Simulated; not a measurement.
# BeBH (singlet): one geometry, many settings

Aim: run BeBH (singlet) at one geometry under a spread of methods and options, and see what each costs and gives.

The runs use an electronic-structure code, Gaussian basis; the settings change from run to run.

28 further runs of the same task are left out: 10 for a known fault of the program, 9 that didn't finish, 9 set aside as unsound or not needed.

## (1) What is computed

The geometry is a PBE0/def2-TZVP stationary point (not a proven minimum).

3 atoms, charge 0, spin multiplicity 1.

Atoms are counted from 1 here; the program's logs count them from 0.

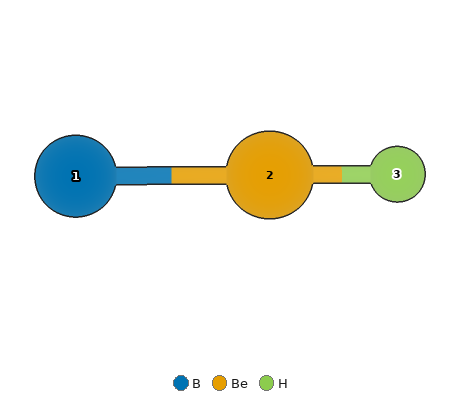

The structure; boron blue, beryllium amber, hydrogen green; atoms are numbered from 1 in the order of the file.

## (2) HF/def2-TZVP

Contents of in.yaml:

```yaml
crystal:
  periodic: [false, false, false]
  atoms:
    - {symbol: B, position_ang: [0.000000, 0.000000, 1.809825]}
    - {symbol: Be, position_ang: [0.000000, 0.000000, -0.232573]}
    - {symbol: H, position_ang: [0.000000, 0.000000, -1.577252]}
basis:
  gaussian: {orbitals: def2-TZVP}
magnetization: {spin_polarized: false}
hamiltonian: {xc: hf, pseudopotentials: {relativity: scalar}}
scf: {lower_state_search: light}
output: {orbitals: {seedname: orbitals}}
```

On the command line:

```
$ dft run in.yaml --threads 1 --pin off --events-out ev --progress --plain --max-ram 2393MiB
```

The log of the run:

```text
Functional definition: HF
  name "HF"
  cite "Fock, Z. Phys. 61, 126 (1930) doi:10.1007/BF01340294"
  parent pbe
  exchange = exact_x
  correlation = 0
429 factors; their error is unknown
mean field evaluation 1: about -1080.3214 eV, gradient 1.0e1 eV
mean field evaluation 2: about -1081.1911 eV, gradient 3.8e0 eV
mean field evaluation 4: about -1081.3359 eV, gradient 2.6e-1 eV
mean field evaluation 8: about -1081.3351 eV, gradient 6.5e-5 eV
mean field evaluation 16: about -1081.3351 eV, gradient 6.5e-5 eV
mean field -1081.33506384 eV, -39.7383306410 hartree, gradient 6.5e-5 eV, S^2 0.000000; 0 other end points of the search recorded, 0 dependent functions left out
reference -1081.33506384 eV, -39.7383306410 hartree; 5, 5 occupied and 51, 51 virtual orbitals, 429 factors
Total energy: -1081.33506384 eV, -39.7383306410 hartree
Relativity: scalar
```

Run time: 0.35 s. Hardware: 1 thread of AMD EPYC, shared host.

## (3) CCSDT on RHF/def2-SVP

Contents of in.yaml:

```yaml
crystal:
  periodic: [false, false, false]
  atoms:
    - {symbol: B, position_ang: [0.000000, 0.000000, 1.809825]}
    - {symbol: Be, position_ang: [0.000000, 0.000000, -0.232573]}
    - {symbol: H, position_ang: [0.000000, 0.000000, -1.577252]}
basis:
  gaussian: {orbitals: def2-SVP}
magnetization: {spin_polarized: false}
correlation: {method: ccsdt, electrons: outside_noble_gas}
```

The command is unchanged.

The log of the run:

```text
Functional definition: HF
  name "HF"
  cite "Fock, Z. Phys. 61, 126 (1930) doi:10.1007/BF01340294"
  parent pbe
  exchange = exact_x
  correlation = 0
514 factors; integrals over basis functions are off by at most 1.8e-7 eV
mean field evaluation 1: about -1078.8791 eV, gradient 1.0e1 eV
mean field evaluation 2: about -1078.8768 eV, gradient 1.0e1 eV
mean field evaluation 4: about -1079.8172 eV, gradient 8.8e-1 eV
mean field evaluation 8: about -1079.8274 eV, gradient 2.2e-3 eV
mean field evaluation 16: about -1079.8328 eV, gradient 2.4e-1 eV
mean field evaluation 32: about -1077.1278 eV, gradient 4.2e-4 eV
mean field evaluation 64: about -1079.8262 eV, gradient 4.3e-1 eV
mean field evaluation 96: about -1062.6432 eV, gradient 2.8e-3 eV
mean field evaluation 128: about -1079.7867 eV, gradient 2.3e0 eV
mean field -1079.82741175 eV, -39.6829254486 hartree, gradient 1.6e-6 eV, S^2 0.000000; 5 other end points of the search recorded, 0 dependent functions left out; unrestricted orbitals would lower it
determinant -1079.82741175 eV, -39.6829254486 hartree, with singles and doubles -1082.93574722 eV, -39.7971546702 hartree
determinant -1077.12775692 eV, -39.5837149634 hartree, with singles and doubles -1080.31463631 eV, -39.7008306209 hartree
2 core orbitals not correlated: weight in the atoms' cores, before any rotation towards them, 1.000 or more for the frozen orbitals, at most 0.000 for the correlated occupied ones
reference -1079.82741175 eV, -39.6829254486 hartree; 3, 3 occupied and 23, 23 virtual orbitals, 514 factors
second order -2.14789196 eV of doubles, -0.00000000 eV of singles
cycle   1  -2.70670096 eV  change   -5.6e-1 eV  update   7.8e-2
cycle   2  -3.10379039 eV  change   -4.0e-1 eV  update   4.2e-2
cycle   3  -3.14586839 eV  change   -4.2e-2 eV  update   1.7e-2
cycle   4  -3.15631189 eV  change   -1.0e-2 eV  update   9.2e-3
cycle   5  -3.16157750 eV  change   -5.3e-3 eV  update   6.2e-3
cycle   6  -3.16206698 eV  change   -4.9e-4 eV  update   3.6e-3
cycle   7  -3.16492199 eV  change   -2.9e-3 eV  update   1.9e-3
cycle   8  -3.16585313 eV  change   -9.3e-4 eV  update   8.4e-4
cycle   9  -3.16540705 eV  change    4.5e-4 eV  update   4.1e-4
cycle  10  -3.16517266 eV  change    2.3e-4 eV  update   2.2e-4
cycle  11  -3.16523349 eV  change   -6.1e-5 eV  update   1.1e-4
cycle  12  -3.16529246 eV  change   -5.9e-5 eV  update   4.5e-5
cycle  13  -3.16533179 eV  change   -3.9e-5 eV  update   1.9e-5
cycle  14  -3.16531523 eV  change    1.7e-5 eV  update   9.0e-6
cycle  15  -3.16530581 eV  change    9.4e-6 eV  update   3.8e-6
cycle  16  -3.16530424 eV  change    1.6e-6 eV  update   1.7e-6
cycle  17  -3.16530448 eV  change   -2.4e-7 eV  update   9.2e-7
cycle  18  -3.16530532 eV  change   -8.4e-7 eV  update   4.2e-7
cycle  19  -3.16530550 eV  change   -1.8e-7 eV  update   1.8e-7
Total energy: -1082.99271725 eV, -39.7992482800 hartree
```

Wall time 2.4 s (1 thread of AMD EPYC, shared host).

From the report: correlation -3.1653 eV; T1 0.015; largest double amplitude 0.10.

## (4) BCCD(T) on UHF/cc-pVDZ

Contents of in.yaml:

```yaml
crystal:
  periodic: [false, false, false]
  atoms:
    - {symbol: B, position_ang: [0.000000, 0.000000, 1.809825]}
    - {symbol: Be, position_ang: [0.000000, 0.000000, -0.232573]}
    - {symbol: H, position_ang: [0.000000, 0.000000, -1.577252]}
basis:
  gaussian: {orbitals: cc-pVDZ}
magnetization: {spin_polarized: true, initial_magnetization: 0}
hamiltonian: {pseudopotentials: {relativity: none}}
correlation: {method: bccd_t, electrons: outside_noble_gas}
```

The command is unchanged.

The log of the run:

```text
Functional definition: HF
  name "HF"
  cite "Fock, Z. Phys. 61, 126 (1930) doi:10.1007/BF01340294"
  parent pbe
  exchange = exact_x
  correlation = 0
307 factors; integrals over basis functions are off by at most 9.0e-4 eV
mean field evaluation 1: about -1079.9297 eV, gradient 7.4e0 eV
mean field evaluation 2: about -1079.9632 eV, gradient 7.4e0 eV
mean field evaluation 4: about -1080.9604 eV, gradient 6.5e-1 eV
mean field evaluation 8: about -1080.9710 eV, gradient 1.0e-3 eV
mean field evaluation 16: about -1081.5037 eV, gradient 1.9e-2 eV
mean field evaluation 32: about -1080.9710 eV, gradient 1.3e-4 eV
mean field evaluation 64: about -1079.3541 eV, gradient 6.2e-3 eV
mean field evaluation 96: about -1079.5033 eV, gradient 1.0e0 eV
mean field evaluation 128: about -1079.7016 eV, gradient 5.9e0 eV
mean field evaluation 160: about -1081.0412 eV, gradient 9.5e-4 eV
mean field evaluation 192: about -1074.9716 eV, gradient 7.2e0 eV
mean field evaluation 224: about -1074.8253 eV, gradient 4.9e-2 eV
mean field evaluation 256: about -1077.8396 eV, gradient 4.3e0 eV
mean field evaluation 288: about -1081.0412 eV, gradient 2.5e-3 eV
mean field evaluation 320: about -1076.5824 eV, gradient 5.4e0 eV
mean field evaluation 352: about -1078.2550 eV, gradient 3.3e-4 eV
mean field evaluation 384: about -1081.0412 eV, gradient 1.9e-2 eV
mean field evaluation 416: about -1078.2497 eV, gradient 3.6e-1 eV
mean field evaluation 448: about -1075.4655 eV, gradient 2.0e0 eV
mean field evaluation 480: about -1080.7348 eV, gradient 3.2e0 eV
mean field evaluation 512: about -1079.3044 eV, gradient 2.6e-1 eV
mean field evaluation 544: about -1080.9710 eV, gradient 9.1e-4 eV
mean field evaluation 576: about -1079.6508 eV, gradient 6.6e0 eV
mean field evaluation 608: about -1078.3025 eV, gradient 1.7e-1 eV
mean field evaluation 640: about -1081.0375 eV, gradient 2.8e-1 eV
mean field evaluation 672: about -1081.0412 eV, gradient 6.3e-4 eV
mean field evaluation 704: about -1079.3541 eV, gradient 9.7e-3 eV
mean field evaluation 736: about -1077.0298 eV, gradient 2.3e0 eV
mean field evaluation 768: about -1078.3148 eV, gradient 7.3e-4 eV
mean field evaluation 800: about -1076.8576 eV, gradient 1.7e-1 eV
mean field evaluation 832: about -1074.3952 eV, gradient 7.1e0 eV
mean field evaluation 864: about -1079.3530 eV, gradient 1.0e-1 eV
mean field evaluation 896: about -1076.8572 eV, gradient 1.1e-2 eV
mean field evaluation 928: about -1081.0078 eV, gradient 8.2e-1 eV
mean field evaluation 960: about -1080.7709 eV, gradient 2.7e0 eV
mean field evaluation 992: about -1080.1047 eV, gradient 6.8e0 eV
mean field evaluation 1024: about -1078.2550 eV, gradient 2.5e-3 eV
mean field evaluation 1056: about -1079.3542 eV, gradient 3.6e-4 eV
mean field evaluation 1088: about -1078.2553 eV, gradient 3.4e-2 eV
mean field -1081.50385258 eV, -39.7445335127 hartree, gradient 3.4e-6 eV, S^2 0.839393; 18 other end points of the search recorded, 0 dependent functions left out
determinant -1081.50385258 eV, -39.7445335127 hartree, with singles and doubles -1084.38299390 eV, -39.8503400046 hartree
determinant -1081.04120055 eV, -39.7275313642 hartree, with singles and doubles -1083.96871898 eV, -39.8351156821 hartree
determinant -1079.35415155 eV, -39.6655334569 hartree, with singles and doubles -1082.53624098 eV, -39.7824730866 hartree
determinant -1078.31483752 eV, -39.6273393708 hartree, with singles and doubles -1081.71392788 eV, -39.7522536375 hartree
determinant -1081.50385258 eV, -39.7445335127 hartree, with singles and doubles -1084.41034356 eV, -39.8513450862 hartree
determinant -1081.04120055 eV, -39.7275313642 hartree, with singles and doubles -1084.01685769 eV, -39.8368847471 hartree
2 core orbitals not correlated: weight in the atoms' cores, before any rotation towards them, 1.000 or more for the frozen orbitals, at most 0.000 for the correlated occupied ones
reference -1081.50385258 eV, -39.7445335127 hartree; 3, 3 occupied and 28, 28 virtual orbitals, 307 factors
second order -1.99045934 eV of doubles, -0.00000000 eV of singles
cycle   1  -2.96286314 eV  change   -5.6e-2 eV  update   2.7e-2
cycle   2  -2.91380003 eV  change    4.9e-2 eV  update   1.0e-2
cycle   3  -2.90208422 eV  change    1.2e-2 eV  update   4.4e-3
cycle   4  -2.89953306 eV  change    2.6e-3 eV  update   2.4e-3
cycle   5  -2.89942860 eV  change    1.0e-4 eV  update   1.4e-3
cycle   6  -2.89933590 eV  change    9.3e-5 eV  update   1.1e-3
cycle   7  -2.89933529 eV  change    6.2e-7 eV  update   8.6e-4
cycle   8  -2.89931640 eV  change    1.9e-5 eV  update   7.5e-4
cycle   9  -2.89928271 eV  change    3.4e-5 eV  update   6.9e-4
cycle  10  -2.89935013 eV  change   -6.7e-5 eV  update   6.6e-4
cycle  11  -2.89983041 eV  change   -4.8e-4 eV  update   6.0e-4
cycle  12  -2.90086785 eV  change   -1.0e-3 eV  update   5.0e-4
cycle  13  -2.90078193 eV  change    8.6e-5 eV  update   4.1e-4
cycle  14  -2.90029620 eV  change    4.9e-4 eV  update   3.2e-4
cycle  15  -2.89995332 eV  change    3.4e-4 eV  update   1.8e-4
cycle  16  -2.89955274 eV  change    4.0e-4 eV  update   1.0e-4
cycle  17  -2.89950581 eV  change    4.7e-5 eV  update   5.0e-5
cycle  18  -2.89945096 eV  change    5.5e-5 eV  update   2.0e-5
cycle  19  -2.89941016 eV  change    4.1e-5 eV  update   8.6e-6
cycle  20  -2.89943076 eV  change   -2.1e-5 eV  update   5.7e-6
cycle  21  -2.89943410 eV  change   -3.3e-6 eV  update   2.9e-6
perturbative correction -0.06963783 eV, -0.0025591430 hartree
Total energy: -1084.47292451 eV, -39.8536448934 hartree
```

Run time: 10 s. Hardware: 1 thread of AMD EPYC, shared host.

From the report: ⟨S²⟩ of the determinant 0.839 (pure singlet: 0.00); correlation -2.9691 eV; largest double amplitude 0.08. The determinant is far from a pure spin state, so its energy mixes those of several spin states (harmless only where they are near-degenerate, as at dissociation).

## (5) BCCD(T)/def2-mTZVP

Contents of in.yaml:

```yaml
crystal:
  periodic: [false, false, false]
  atoms:
    - {symbol: B, position_ang: [0.000000, 0.000000, 1.809825]}
    - {symbol: Be, position_ang: [0.000000, 0.000000, -0.232573]}
    - {symbol: H, position_ang: [0.000000, 0.000000, -1.577252]}
basis:
  gaussian: {orbitals: def2-mTZVP}
magnetization: {spin_polarized: true, initial_magnetization: 0}
hamiltonian: {xc: {name: PBE}}
correlation: {method: bccd_t, electrons: all}
scf: {lower_state_search: off}
```

The command is unchanged.

The log of the run:

```text
Functional definition: PBE
  name "PBE"
  cite "Perdew, Burke & Ernzerhof, Phys. Rev. Lett. 77, 3865 (1996) doi:10.1103/PhysRevLett.77.3865"
  parent pbe
  parameter kappa = 0.804
  parameter beta = 0.06672455060314922
  exchange = pbe_x(kappa = kappa, mu = beta*pi^2/3)
  correlation = pbe_c(beta = beta)
these checks for a lower state are left out or cut short: stability, starts, cluster_reference, orbital_swaps, neighbouring_geometries, increment
356 factors; integrals over basis functions are off by at most 2.0e-4 eV
mean field evaluation 1: about -1084.9647 eV, gradient 9.7e0 eV
mean field evaluation 2: about -1084.9515 eV, gradient 9.7e0 eV
mean field evaluation 4: about -1085.7847 eV, gradient 1.3e0 eV
mean field evaluation 8: about -1085.8022 eV, gradient 2.8e-3 eV
mean field -1085.80215741 eV, -39.9024933018 hartree, gradient 5.7e-6 eV, S^2 0.000000; 0 other end points of the search recorded, 0 dependent functions left out
reference -1080.73628173 eV, -39.7163258042 hartree; 5, 5 occupied and 28, 28 virtual orbitals, 356 factors
second order -2.83497292 eV of doubles, -0.17874255 eV of singles
cycle   1  -3.51928608 eV  change   -5.1e-1 eV  update   6.9e-2
cycle   2  -3.79783942 eV  change   -2.8e-1 eV  update   3.5e-2
cycle   3  -3.83167084 eV  change   -3.4e-2 eV  update   1.4e-2
cycle   4  -3.83920440 eV  change   -7.5e-3 eV  update   7.8e-3
cycle   5  -3.84292989 eV  change   -3.7e-3 eV  update   4.6e-3
cycle   6  -3.84379645 eV  change   -8.7e-4 eV  update   2.2e-3
cycle   7  -3.84398684 eV  change   -1.9e-4 eV  update   8.8e-4
cycle   8  -3.84412451 eV  change   -1.4e-4 eV  update   3.4e-4
cycle   9  -3.84411968 eV  change    4.8e-6 eV  update   1.5e-4
cycle  10  -3.84408646 eV  change    3.3e-5 eV  update   4.7e-5
cycle  11  -3.84409235 eV  change   -5.9e-6 eV  update   1.6e-5
cycle  12  -3.84409268 eV  change   -3.4e-7 eV  update   5.1e-6
perturbative correction -0.07698787 eV, -0.0028292520 hartree
Total energy: -1084.65736228 eV, -39.8604228567 hartree
Checks for a lower state left out: stability, starts, cluster_reference, orbital_swaps, neighbouring_geometries, increment
```

Run time: 2.3 s. Hardware: 1 thread of AMD EPYC, shared host.

From the report: ⟨S²⟩ of the determinant 0.000 (pure singlet: 0.00); correlation -3.9211 eV; largest double amplitude 0.08.

## (6) CCSD(T) on RHF/def2-SVP

Contents of in.yaml:

```yaml
crystal:
  periodic: [false, false, false]
  atoms:
    - {symbol: B, position_ang: [0.000000, 0.000000, 1.809825]}
    - {symbol: Be, position_ang: [0.000000, 0.000000, -0.232573]}
    - {symbol: H, position_ang: [0.000000, 0.000000, -1.577252]}
basis:
  gaussian: {orbitals: def2-SVP}
magnetization: {spin_polarized: false}
correlation: {method: ccsd_t, electrons: outside_noble_gas}
```

Same command.

The log of the run:

```text
Functional definition: HF
  name "HF"
  cite "Fock, Z. Phys. 61, 126 (1930) doi:10.1007/BF01340294"
  parent pbe
  exchange = exact_x
  correlation = 0
323 factors; integrals over basis functions are off by at most 5.1e-4 eV
mean field evaluation 1: about -1078.8072 eV, gradient 1.0e1 eV
mean field evaluation 2: about -1078.8537 eV, gradient 1.0e1 eV
mean field evaluation 4: about -1079.8177 eV, gradient 8.8e-1 eV
mean field evaluation 8: about -1079.8274 eV, gradient 3.2e-3 eV
mean field evaluation 16: about -1079.8140 eV, gradient 1.1e0 eV
mean field evaluation 32: about -1076.9374 eV, gradient 5.6e0 eV
mean field evaluation 64: about -1077.1293 eV, gradient 7.5e-1 eV
mean field evaluation 96: about -1061.6991 eV, gradient 7.5e0 eV
mean field evaluation 128: about -1077.0594 eV, gradient 4.6e-1 eV
mean field evaluation 160: about -1077.1277 eV, gradient 3.7e-2 eV
mean field -1079.82740604 eV, -39.6829252385 hartree, gradient 2.1e-6 eV, S^2 0.000000; 5 other end points of the search recorded, 0 dependent functions left out; unrestricted orbitals would lower it
determinant -1079.82740604 eV, -39.6829252385 hartree, with singles and doubles -1082.93571830 eV, -39.7971536073 hartree
determinant -1077.12773483 eV, -39.5837141515 hartree, with singles and doubles -1080.31459183 eV, -39.7008289863 hartree
2 core orbitals not correlated: weight in the atoms' cores, before any rotation towards them, 1.000 or more for the frozen orbitals, at most 0.000 for the correlated occupied ones
reference -1079.82740604 eV, -39.6829252385 hartree; 3, 3 occupied and 23, 23 virtual orbitals, 323 factors
second order -2.14785278 eV of doubles, -0.00000000 eV of singles
cycle   1  -3.06589610 eV  change   -3.9e-2 eV  update   2.1e-2
cycle   2  -3.06890659 eV  change   -3.0e-3 eV  update   7.4e-3
cycle   3  -3.07446059 eV  change   -5.6e-3 eV  update   3.8e-3
cycle   4  -3.07720660 eV  change   -2.7e-3 eV  update   2.0e-3
cycle   5  -3.07877576 eV  change   -1.6e-3 eV  update   1.2e-3
cycle   6  -3.07953926 eV  change   -7.6e-4 eV  update   6.0e-4
cycle   7  -3.07969955 eV  change   -1.6e-4 eV  update   2.7e-4
cycle   8  -3.07966284 eV  change    3.7e-5 eV  update   1.1e-4
cycle   9  -3.07963230 eV  change    3.1e-5 eV  update   4.6e-5
cycle  10  -3.07961480 eV  change    1.8e-5 eV  update   2.5e-5
cycle  11  -3.07960959 eV  change    5.2e-6 eV  update   1.5e-5
cycle  12  -3.07960782 eV  change    1.8e-6 eV  update   8.7e-6
cycle  13  -3.07960734 eV  change    4.8e-7 eV  update   3.9e-6
perturbative correction -0.06479728 eV, -0.0023812560 hartree
Total energy: -1082.97181065 eV, -39.7984799767 hartree
```

Wall time 1.5 s (1 thread of AMD EPYC, shared host).

From the report: correlation -3.1444 eV; T1 0.014; largest double amplitude 0.09.

## (7) CCSDT(Q) on RHF/def2-SVP

in.yaml: that of step 6 with these lines changed.

```diff
@@ -9,2 +9,2 @@
 magnetization: {spin_polarized: false}
-correlation: {method: ccsd_t, electrons: outside_noble_gas}
+correlation: {method: ccsdt_q, electrons: outside_noble_gas, diis_vectors: 12}
```

The command is unchanged.

The log of the run:

```text
Functional definition: HF
  name "HF"
  cite "Fock, Z. Phys. 61, 126 (1930) doi:10.1007/BF01340294"
  parent pbe
  exchange = exact_x
  correlation = 0
514 factors; integrals over basis functions are off by at most 1.8e-7 eV
mean field evaluation 1: about -1078.8791 eV, gradient 1.0e1 eV
mean field evaluation 2: about -1078.8768 eV, gradient 1.0e1 eV
mean field evaluation 4: about -1079.8172 eV, gradient 8.8e-1 eV
mean field evaluation 8: about -1079.8274 eV, gradient 2.2e-3 eV
mean field evaluation 16: about -1079.8328 eV, gradient 2.4e-1 eV
mean field evaluation 32: about -1077.1278 eV, gradient 4.2e-4 eV
mean field evaluation 64: about -1079.8262 eV, gradient 4.3e-1 eV
mean field evaluation 96: about -1062.6432 eV, gradient 2.8e-3 eV
mean field evaluation 128: about -1079.7867 eV, gradient 2.3e0 eV
mean field -1079.82741175 eV, -39.6829254486 hartree, gradient 1.6e-6 eV, S^2 0.000000; 5 other end points of the search recorded, 0 dependent functions left out; unrestricted orbitals would lower it
determinant -1079.82741175 eV, -39.6829254486 hartree, with singles and doubles -1082.93574722 eV, -39.7971546702 hartree
determinant -1077.12775692 eV, -39.5837149634 hartree, with singles and doubles -1080.31463631 eV, -39.7008306209 hartree
2 core orbitals not correlated: weight in the atoms' cores, before any rotation towards them, 1.000 or more for the frozen orbitals, at most 0.000 for the correlated occupied ones
reference -1079.82741175 eV, -39.6829254486 hartree; 3, 3 occupied and 23, 23 virtual orbitals, 514 factors
second order -2.14789196 eV of doubles, -0.00000000 eV of singles
cycle   1  -2.70670096 eV  change   -5.6e-1 eV  update   7.8e-2
cycle   2  -3.10379039 eV  change   -4.0e-1 eV  update   4.2e-2
cycle   3  -3.14586839 eV  change   -4.2e-2 eV  update   1.7e-2
cycle   4  -3.15631189 eV  change   -1.0e-2 eV  update   9.2e-3
cycle   5  -3.16157750 eV  change   -5.3e-3 eV  update   6.2e-3
cycle   6  -3.16206698 eV  change   -4.9e-4 eV  update   3.6e-3
cycle   7  -3.16492199 eV  change   -2.9e-3 eV  update   1.9e-3
cycle   8  -3.16585313 eV  change   -9.3e-4 eV  update   8.4e-4
cycle   9  -3.16540705 eV  change    4.5e-4 eV  update   4.1e-4
cycle  10  -3.16507783 eV  change    3.3e-4 eV  update   2.2e-4
cycle  11  -3.16530151 eV  change   -2.2e-4 eV  update   1.0e-4
cycle  12  -3.16534282 eV  change   -4.1e-5 eV  update   4.2e-5
cycle  13  -3.16529676 eV  change    4.6e-5 eV  update   1.7e-5
cycle  14  -3.16530702 eV  change   -1.0e-5 eV  update   7.4e-6
cycle  15  -3.16530449 eV  change    2.5e-6 eV  update   3.6e-6
cycle  16  -3.16530611 eV  change   -1.6e-6 eV  update   1.5e-6
cycle  17  -3.16530586 eV  change    2.5e-7 eV  update   6.8e-7
perturbative correction -0.00508837 eV, -0.0001869943 hartree
Total energy: -1082.99780599 eV, -39.7994352877 hartree
```

It took 3 s on 1 thread of AMD EPYC, shared host.

From the report: correlation -3.1704 eV; T1 0.015; largest double amplitude 0.10.

[end of part 1 of 2]
